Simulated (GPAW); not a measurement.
Consider SrN2 (I4/mmm).

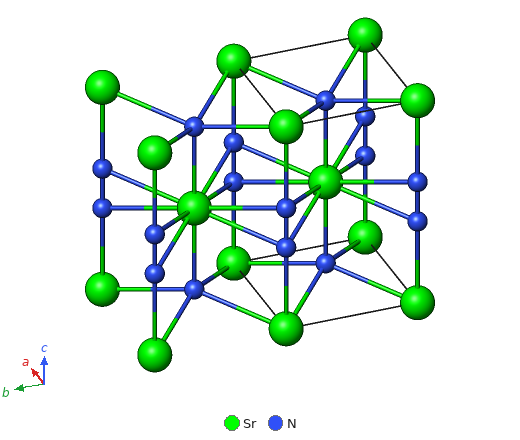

The structure (strontium green, nitrogen blue). 1×2×1 conventional cells are drawn. Some periodic images of atoms are drawn too.

```
Sr N
1.0
    -1.90595    1.90595    3.14130
     1.90595   -1.90595    3.14130
     1.90595    1.90595   -3.14130
Sr N
1 2
Cartesian
  0.0000 0.0000 0.0000
  0.0000 0.0000 3.7545
  0.0000 0.0000 2.5281
```

Absorber: atom 2, with 1 N at 1.23 Å, 1 Sr at 2.53 Å and 4 Sr at 2.76 Å (distorted octahedral, site symmetry 4mm). Method: GPAW, LDA, excited-electron core hole (neutral cell), 15-atom cell with 6.3 Å between holes, 4×4×4 k points, dipole transitions, Gaussian full width 0.9 eV up to 4 eV, rising linearly to 3.5 eV at 25 eV.

Question: What does the N K edge look like?

Main maxima up to 24 eV above the zero (height): 0.3 eV (2.78), 5.8 eV (2.06), 11.5 eV (1.28) and 14.1 eV (1.61). A K edge sees empty p states on the absorber. The total-energy difference is 402.44 eV. One term is added: -7.76 eV, since the hole is spin-paired here and a spin-polarised one costs that much less in the free atom (computed apart). The photon energy is then 394.68 eV. The functional leaves an error in such absolute values: in the free atom LDA prices this hole 3.5 eV below PBE (computed apart), and PBE is itself good to a few eV.

The N K spectrum (energy from the lowest empty level; intensity scaled to a mean of 1 over the first 20 eV; polarised curves are means over the symmetry-equivalent atoms):

| E (eV) | isotropic | ε ⊥ c | ε ∥ c |
| --- | --- | --- | --- |
| -2.0 | 0.00 | 0.00 | 0.00 |
| -0.5 | 0.52 | 0.77 | 0.01 |
| 1.0 | 1.04 | 1.55 | 0.01 |
| 2.5 | 0.14 | 0.18 | 0.05 |
| 4.0 | 0.72 | 0.99 | 0.17 |
| 5.5 | 1.98 | 2.59 | 0.75 |
| 7.0 | 0.83 | 0.66 | 1.16 |
| 8.5 | 0.36 | 0.28 | 0.52 |
| 10.0 | 0.79 | 0.53 | 1.32 |
| 11.5 | 1.28 | 0.63 | 2.57 |
| 13.0 | 1.29 | 0.31 | 3.23 |
| 14.5 | 1.54 | 0.38 | 3.86 |
| 16.0 | 0.98 | 0.64 | 1.64 |
| 17.5 | 0.82 | 0.83 | 0.81 |
| 19.0 | 0.78 | 0.94 | 0.47 |
| 20.5 | 0.64 | 0.71 | 0.49 |
| 22.0 | 0.55 | 0.45 | 0.73 |
| 23.5 | 0.70 | 0.49 | 1.10 |
| 25.0 | 0.83 | 0.64 | 1.21 |
| 26.5 | 0.79 | 0.72 | 0.94 |
| 28.0 | 0.66 | 0.70 | 0.57 |

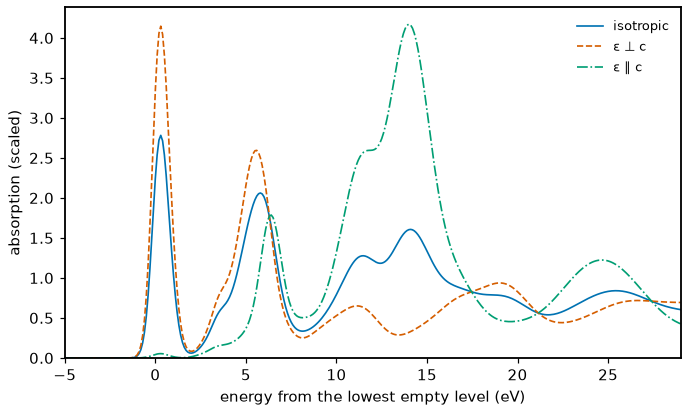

The N K edge.

The holes are only 6.3 Å apart, so the shape is probably not converged with cell size; no larger cell was run here. The mesh is coarse (0.31 Å⁻¹ between points), so small maxima may be mesh ripples. The structure is a published determination, not relaxed.

Wall times of the underlying runs (GPAW, LDA, SrN2, cutoff 500 eV), all on 4 MPI ranks of Intel Xeon Platinum 8488C (Sapphire Rapids), shared host:

| run | atoms | k-mesh | spectrum's k-mesh | empty bands | core hole | wall time |
| --- | --- | --- | --- | --- | --- | --- |
| SCF | 3 | 9×9×9 | – | – | – | 9.9 s |
| core-level spectrum | 15 | 3×3×3 | 4×4×4 | 138 | XCH | 78 s |

[Banner, clock and machine lines of the logs are left out without a mark of their own.]

[Logs are printed without paths, hosts, clocks, repeated set-up lines and the standing remarks that a program may print on its own settings, such as how far it seeks lower states.]

[Hosts, paths, dates, database ids (printed as entryN), source tags and the programs' standing remarks are cut or masked in the printed files.]

[Lists of maxima count a maximum above −3 eV only where it reaches 4 % of the highest in the window and stands out from its surroundings by 2 % of it (1.5 % where it reaches 55 %); shoulders and weaker maxima are passed over, and of the rest the first, up to two pre-edge ones and the few strongest are named.]
